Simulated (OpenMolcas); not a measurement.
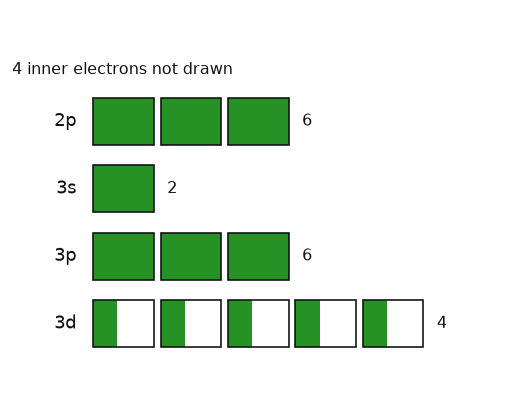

**Figure 1.** The outer shells of the leading configuration of the lowest level: a box for each of the 2l + 1 orbitals, shaded by the share of the shell that is filled, with the electron count at the right.

Run report: Fe⁴⁺, multiconfigurational calculation (part 1 of 2)

System: Fe⁴⁺, among 6 point charges of −2 e at 2 Å, octahedron (Oh), whose field is part of the energies.
Method: state-averaged CASSCF, active space 4 electrons in the shell 3d, basis ANO-RCC-VTZP, DKH2 scalar Hamiltonian, spin-orbit coupling by RASSI with atomic mean-field integrals (OpenMolcas).

### Input file
```
&GATEWAY
Coord
1

Fe 0.0 0.0 0.0
Basis=ANO-RCC-VTZP
Group=XYZ
NoMove
AngMom=0.0 0.0 0.0
AMFI
XField
3 Angstrom 0
2.000000 0.000000 0.000000 -2.000000
0.000000 2.000000 0.000000 -2.000000
0.000000 0.000000 2.000000 -2.000000
&SEWARD
&RASSCF
FileOrb=start.orb
Symmetry=1
Spin=5
nActEl=4 0 0
Inactive=3 6
Ras2=5 0
CIRoot=5 5 1
SDav=5
CIMx=300
Iter=120 100
PrWF=0.3
OrbListing=Nothing
MaxOrb=0
>>> COPY $Project.JobIph JOB001
&RASSCF
FileOrb=start.orb
Symmetry=1
Spin=3
nActEl=4 0 0
Inactive=3 6
Ras2=5 0
CIRoot=45 45 1
SDav=45
CIMx=300
Iter=120 100
PrWF=0.3
OrbListing=Nothing
MaxOrb=0
>>> COPY $Project.JobIph JOB002
&RASSCF
FileOrb=start.orb
Symmetry=1
Spin=1
nActEl=4 0 0
Inactive=3 6
Ras2=5 0
CIRoot=50 50 1
SDav=50
CIMx=300
Iter=120 100
PrWF=0.3
OrbListing=Nothing
MaxOrb=0
>>> COPY $Project.JobIph JOB003
&RASSI
NrOfJobIphs=3 5 45 50
1 2 3 4 5
1 2 3 4 5 6 7 8 9 10 11 12 13 14 15 16 17 18 19 20 21 22 23 24 25 26 27
28 29 30 31 32 33 34 35 36 37 38 39 40 41 42 43 44 45
1 2 3 4 5 6 7 8 9 10 11 12 13 14 15 16 17 18 19 20 21 22 23 24 25 26 27
28 29 30 31 32 33 34 35 36 37 38 39 40 41 42 43 44 45 46 47 48 49 50
IphNames
JOB001
JOB002
JOB003
EJob
SpinOrbit
DIPRint=1.0
SOCoupling=1000.0
Subsets=2
Property=9
'ANGMOM' 1 'ANGMOM' 2 'ANGMOM' 3 'MLTPL  1' 1 'MLTPL  1' 2 'MLTPL  1' 3
'AMFI' 1 'AMFI' 2 'AMFI' 3
SOProperty=3
'ANGMOM' 1 'ANGMOM' 2 'ANGMOM' 3
```

The file start.orb holds starting orbitals from an earlier step. A driver script formed the levels outside the program, from RASSI's spin-orbit matrix and the active-space energies, averaged over the components of each term or state.

Run as:
```bash
OMP_NUM_THREADS=1 MOLCAS_MEM=1689 MOLCAS_PROJECT=a pymolcas a.inp > a.log  # once for each step of the input, in one work folder
```

### The program's output (extracts)
```
--- SEWARD ---
Basis set label: FE.ANO-RCC...6S5P3D2F1G.

      Electronic valence basis set:
      ------------------
      Associated Effective Charge  26.000000 au
      Associated Actual Charge     26.000000 au
      Nuclear Model: Point charge

      Shell  nPrim  nBasis  Cartesian Spherical Contaminant
         s      21       6        X
         p      15       5        X
         d      10       3                 X
         f       6       2                 X
         g       4       1                 X
                  Relativistic Douglas-Kroll-Hess integrals:
                    - DKH order of Hamiltonian: 2
                    - DKH order of Properties : 0
                  Atomic mean-field integrals
--- RASSCF ---
Wave function specifications:
      -----------------------------

      Number of closed shell electrons          18
      Number of electrons in active shells       4
      Max number of holes in RAS1 space          0
      Max nr of electrons in RAS3 space          0
      Number of inactive orbitals                9
      Number of active orbitals                  5
      Number of secondary orbitals              45
      Spin quantum number                      2.0
      State symmetry                             1
Orbital specifications:
      -----------------------

      Symmetry species                           1   2
                                                ag  au
      Frozen orbitals                            0   0
      Inactive orbitals                          3   6
      Active orbitals                            5   0
      RAS1 orbitals                              0   0
      RAS2 orbitals                              5   0
      RAS3 orbitals                              0   0
      Secondary orbitals                        22  23
      Deleted orbitals                           0   0
      Number of basis functions                 30  29
      Number of CSFs                             5
      Number of root(s) required                 5
      Iter CI   SX   CI       RASSCF       Energy    max ROT     max BLB   max BLB  Level Ln srch  Step   QN
          iter iter root      energy       change     param      element    value   shift minimum  type update
 Nr of preliminary CI iterations:   1
      Total energies have been shifted. Add                -1000.00 au
        1   1    9    0  -279.61288011    0.00E+00   2.15E-01*   4  10 2 -6.49E-01*  0.24   0.00    SX    NO
        2   1    9    0  -280.17359596   -5.61E-01* -3.43E-02    6  12 2  2.30E-01*  0.64   0.00    SX    NO
        3   1    8    0  -280.20052426   -2.69E-02* -1.06E-02    1  10 2  2.46E-02*  0.55   0.00    SX    NO
        4   1    8    0  -280.20173009   -1.21E-03*  1.21E-03    5  11 2  1.40E-02*  0.58   0.00    SX    NO
        5   1    6    0  -280.20180135   -7.13E-05*  4.13E-04    2  11 2  1.47E-03*  0.57   0.84    QN   YES
        6   1    6    0  -280.20180601   -4.66E-06*  6.73E-05    5  11 2  2.20E-04*  0.57   1.09    QN   YES
        7   1    5    0  -280.20180610   -9.06E-08*  5.58E-06    4  10 2  5.33E-05   0.57   1.11    QN   YES
        8   1    3    0  -280.20180610   -1.67E-09  -5.28E-07    6   9 2 -4.17E-06   0.57   1.05    QN   YES
      Convergence after  8 iterations
        9   1    3    0  -280.20180610   -1.46E-11  -5.28E-07    5  14 2  6.05E-07   0.57   1.05    QN   YES
      Natural orbitals and occupation numbers for root  1
      sym 1:   1.000000   1.000000   1.000000   1.000000  -0.000000
      Natural orbitals and occupation numbers for root  2
      sym 1:   1.000000   1.000000  -0.000000   1.000000   1.000000
      Natural orbitals and occupation numbers for root  3
      sym 1:  -0.000000   1.000000   1.000000   1.000000   1.000000
::    RASSCF root number  1 Total energy:  -1280.20763053
::    RASSCF root number  2 Total energy:  -1280.20763053
::    RASSCF root number  3 Total energy:  -1280.19792315
::    RASSCF root number  4 Total energy:  -1280.19792315
::    RASSCF root number  5 Total energy:  -1280.19792315
--- RASSCF ---
Wave function specifications:
      -----------------------------

      Number of closed shell electrons          18
      Number of electrons in active shells       4
      Max number of holes in RAS1 space          0
      Max nr of electrons in RAS3 space          0
      Number of inactive orbitals                9
      Number of active orbitals                  5
      Number of secondary orbitals              45
      Spin quantum number                      1.0
      State symmetry                             1
Orbital specifications:
      -----------------------

      Symmetry species                           1   2
                                                ag  au
      Frozen orbitals                            0   0
      Inactive orbitals                          3   6
      Active orbitals                            5   0
      RAS1 orbitals                              0   0
      RAS2 orbitals                              5   0
      RAS3 orbitals                              0   0
      Secondary orbitals                        22  23
      Deleted orbitals                           0   0
      Number of basis functions                 30  29
      Number of CSFs                            45
      Number of root(s) required                45
      Iter CI   SX   CI       RASSCF       Energy    max ROT     max BLB   max BLB  Level Ln srch  Step   QN
          iter iter root      energy       change     param      element    value   shift minimum  type update
 Nr of preliminary CI iterations:   1
      Total energies have been shifted. Add                -1000.00 au
        1   1    7    0  -280.01494811    0.00E+00   9.15E-03    5  13 1 -1.71E-02*  0.57   0.00    SX    NO
        2   1    7    0  -280.01597768   -1.03E-03* -1.05E-03    6  10 2 -1.32E-02*  0.55   0.00    SX    NO
        3   1    6    0  -280.01604033   -6.26E-05* -5.31E-04    3  10 2 -1.06E-03*  0.56   0.00    SX    NO
        4   1    6    0  -280.01604444   -4.11E-06* -7.18E-05    6  10 2 -8.76E-04*  0.56   0.00    SX    NO
        5   1    5    0  -280.01604471   -2.76E-07*  3.26E-05    3  10 2 -7.24E-05   0.56   0.95    QN   YES
        6   1    4    0  -280.01604473   -1.99E-08* -3.77E-06    6  13 2 -7.23E-06   0.56   1.12    QN   YES
        7   1    2    0  -280.01604473   -2.36E-10   6.16E-08    6  13 2 -6.44E-07   0.56   1.01    QN   YES
      Convergence after  7 iterations
        8   1    2    0  -280.01604473    9.09E-13   6.16E-08    6  10 2 -1.07E-07   0.56   1.01    QN   YES
      Natural orbitals and occupation numbers for root  1
      sym 1:   1.453701   0.990878   0.202841   0.995351   0.357229
      Natural orbitals and occupation numbers for root  2
      sym 1:   0.998190   0.987995   0.327682   1.458185   0.227947
      Natural orbitals and occupation numbers for root  3
      sym 1:   1.458721   0.998278   0.322825   0.987933   0.232244
::    RASSCF root number  1 Total energy:  -1280.08869775
::    RASSCF root number  2 Total energy:  -1280.08869775
::    RASSCF root number  3 Total energy:  -1280.08869775
::    RASSCF root number  4 Total energy:  -1280.08473844
::    RASSCF root number  5 Total energy:  -1280.08473844
::    RASSCF root number  6 Total energy:  -1280.07941631
::    RASSCF root number  7 Total energy:  -1280.07941631
::    RASSCF root number  8 Total energy:  -1280.07941631
::    RASSCF root number  9 Total energy:  -1280.07836462
::    RASSCF root number 10 Total energy:  -1280.07836462
::    RASSCF root number 11 Total energy:  -1280.07836462
::    RASSCF root number 12 Total energy:  -1280.06838859
::    RASSCF root number 13 Total energy:  -1280.06838859
::    RASSCF root number 14 Total energy:  -1280.06838859
::    RASSCF root number 15 Total energy:  -1280.06662889
::    RASSCF root number 16 Total energy:  -1280.06240143
::    RASSCF root number 17 Total energy:  -1280.06240143
::    RASSCF root number 18 Total energy:  -1280.06240143
::    RASSCF root number 19 Total energy:  -1280.05497361
::    RASSCF root number 20 Total energy:  -1280.05435235
::    RASSCF root number 21 Total energy:  -1280.05435235
::    RASSCF root number 22 Total energy:  -1280.05435235
::    RASSCF root number 23 Total energy:  -1280.04976096
::    RASSCF root number 24 Total energy:  -1280.04976096
::    RASSCF root number 25 Total energy:  -1280.04976096
::    RASSCF root number 26 Total energy:  -1280.04969723
::    RASSCF root number 27 Total energy:  -1280.04969723
::    RASSCF root number 28 Total energy:  -1280.04240022
::    RASSCF root number 29 Total energy:  -1280.04240022
::    RASSCF root number 30 Total energy:  -1280.04240022
--- RASSCF ---
Wave function specifications:
      -----------------------------

      Number of closed shell electrons          18
      Number of electrons in active shells       4
      Max number of holes in RAS1 space          0
      Max nr of electrons in RAS3 space          0
      Number of inactive orbitals                9
      Number of active orbitals                  5
      Number of secondary orbitals              45
      Spin quantum number                      0.0
      State symmetry                             1
Orbital specifications:
      -----------------------

      Symmetry species                           1   2
                                                ag  au
      Frozen orbitals                            0   0
      Inactive orbitals                          3   6
      Active orbitals                            5   0
      RAS1 orbitals                              0   0
      RAS2 orbitals                              5   0
      RAS3 orbitals                              0   0
      Secondary orbitals                        22  23
      Deleted orbitals                           0   0
      Number of basis functions                 30  29
      Number of CSFs                            50
      Number of root(s) required                50
      Iter CI   SX   CI       RASSCF       Energy    max ROT     max BLB   max BLB  Level Ln srch  Step   QN
          iter iter root      energy       change     param      element    value   shift minimum  type update
 Nr of preliminary CI iterations:   1
      Total energies have been shifted. Add                -1000.00 au
        1   1    6    0  -279.92371043    0.00E+00  -3.55E-03    8  16 1 -7.25E-03*  0.55   0.00    SX    NO
        2   1    7    0  -279.92396527   -2.55E-04*  5.26E-04    6  10 2 -6.61E-03*  0.55   0.00    SX    NO
        3   1    6    0  -279.92398107   -1.58E-05* -2.12E-04    2  11 2  5.49E-04*  0.55   0.00    SX    NO
        4   1    5    0  -279.92398212   -1.05E-06* -3.67E-05    6  10 2 -4.48E-04*  0.55   0.00    SX    NO
        5   1    5    0  -279.92398220   -7.18E-08* -1.28E-05    2  11 2  3.91E-05   0.55   0.92    QN   YES
        6   1    4    0  -279.92398220   -5.26E-09  -1.79E-06    6   7 2  3.98E-06   0.55   1.13    QN   YES
      Convergence after  6 iterations
        7   1    4    0  -279.92398220   -8.19E-11  -1.79E-06    6  13 2 -2.81E-07   0.55   1.13    QN   YES
      Natural orbitals and occupation numbers for root  1
      sym 1:   1.299687   1.192453   0.367972   0.272176   0.867712
      Natural orbitals and occupation numbers for root  2
      sym 1:   1.372189   1.047448   0.272176   0.367972   0.940215
      Natural orbitals and occupation numbers for root  3
      sym 1:   1.221448   0.361145   0.139064   0.779382   1.498960
::    RASSCF root number  1 Total energy:  -1280.02877778
::    RASSCF root number  2 Total energy:  -1280.02877778
::    RASSCF root number  3 Total energy:  -1280.02833910
::    RASSCF root number  4 Total energy:  -1280.02833910
::    RASSCF root number  5 Total energy:  -1280.02833910
::    RASSCF root number  6 Total energy:  -1280.02426330
::    RASSCF root number  7 Total energy:  -1280.01995150
::    RASSCF root number  8 Total energy:  -1280.01995150
::    RASSCF root number  9 Total energy:  -1280.01995150
::    RASSCF root number 10 Total energy:  -1280.01955849
::    RASSCF root number 11 Total energy:  -1280.01890133
::    RASSCF root number 12 Total energy:  -1280.01890133
::    RASSCF root number 13 Total energy:  -1280.01890133
::    RASSCF root number 14 Total energy:  -1280.01352426
::    RASSCF root number 15 Total energy:  -1280.01352426
::    RASSCF root number 16 Total energy:  -1280.01352426
::    RASSCF root number 17 Total energy:  -1280.00762458
::    RASSCF root number 18 Total energy:  -1280.00762458
::    RASSCF root number 19 Total energy:  -1280.00097215
::    RASSCF root number 20 Total energy:  -1280.00097215
::    RASSCF root number 21 Total energy:  -1280.00097215
::    RASSCF root number 22 Total energy:  -1279.99784119
::    RASSCF root number 23 Total energy:  -1279.97476386
::    RASSCF root number 24 Total energy:  -1279.97000953
::    RASSCF root number 25 Total energy:  -1279.97000953
::    RASSCF root number 26 Total energy:  -1279.95819186
::    RASSCF root number 27 Total energy:  -1279.95819186
::    RASSCF root number 28 Total energy:  -1279.95819186
::    RASSCF root number 29 Total energy:  -1279.92638984
::    RASSCF root number 30 Total energy:  -1279.92638984
```

(Continued in part 2.) Outcome of the run: converged.

The OpenMolcas run behind this needed 20 s (wall time) on one thread of Arm Neoverse V2. The host was shared with other jobs, which can slow a run.
